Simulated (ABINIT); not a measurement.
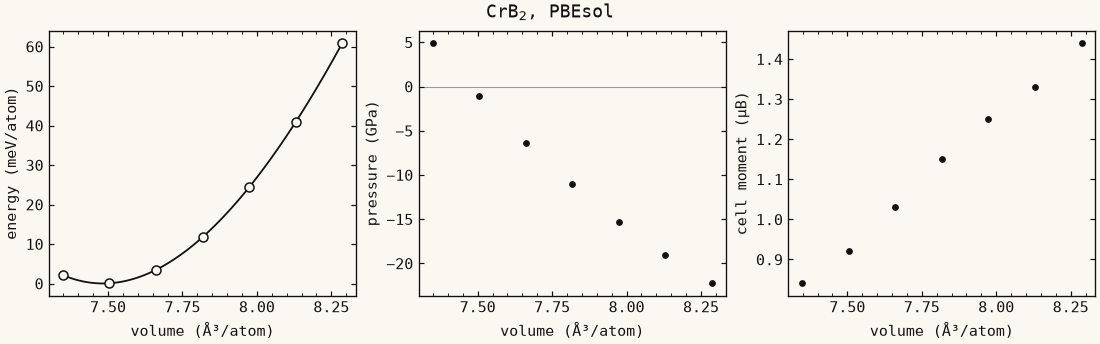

Calculation (ABINIT 10.8.3): plane-wave DFT, collinear spins; energies at scaled volumes of the given cell, shape and fractions fixed, counted from the fit's minimum, third-order Birch-Murnaghan fit. Level: PBEsol, collinear spin.

```csv
setting,value
k mesh,10×10×9
occupations,Fermi–Dirac
smearing width,0.05 eV
potentials,JTH PAW PBE v2.0
wave cutoff,625.9 eV
program settings,ecut fine grid 1224.51 eV
```

Cell as given: a = 2.970 Å, b = 2.970 Å, c = 3.070 Å, α = 90.00°, β = 90.00°, γ = 120.00°; 3 atoms.

Energy, pressure and cell moment against volume for CrB₂, space group P6/mmm (No. 191).

A third-order Birch–Murnaghan fit gives V0 = 7.48 Å³/atom, B0 = 272 GPa and B′ = 4.5. The energy is 2.13 meV/atom at volume 7.3483 Å³/atom and 60.89 meV/atom at 8.2864 Å³/atom; the lowest computed point is at volume 7.5047 Å³/atom (0.02 meV/atom), and no other minimum shows. The pressure falls from 4.92 GPa at volume 7.3483 Å³/atom to −22.27 GPa at 8.2864 Å³/atom, and changes sign near 7.48 Å³/atom. The cell moment rises from 0.84 μB at volume 7.3483 Å³/atom to 1.44 μB at 8.2864 Å³/atom.

Note: pressures at fixed basis lie under the slope of the energies; shape and atomic fractions are frozen while scaling, which makes layered, chain and framework solids too stiff.

Cost: the PBEsol equation of state behind this (3 atoms in its input) took 4.1 min (wall time) on 4 MPI ranks of Arm Neoverse V1. Launch command: `mpirun --bind-to none -np 4 abinit run.abi > log 2>&1`. The host was shared with other jobs.
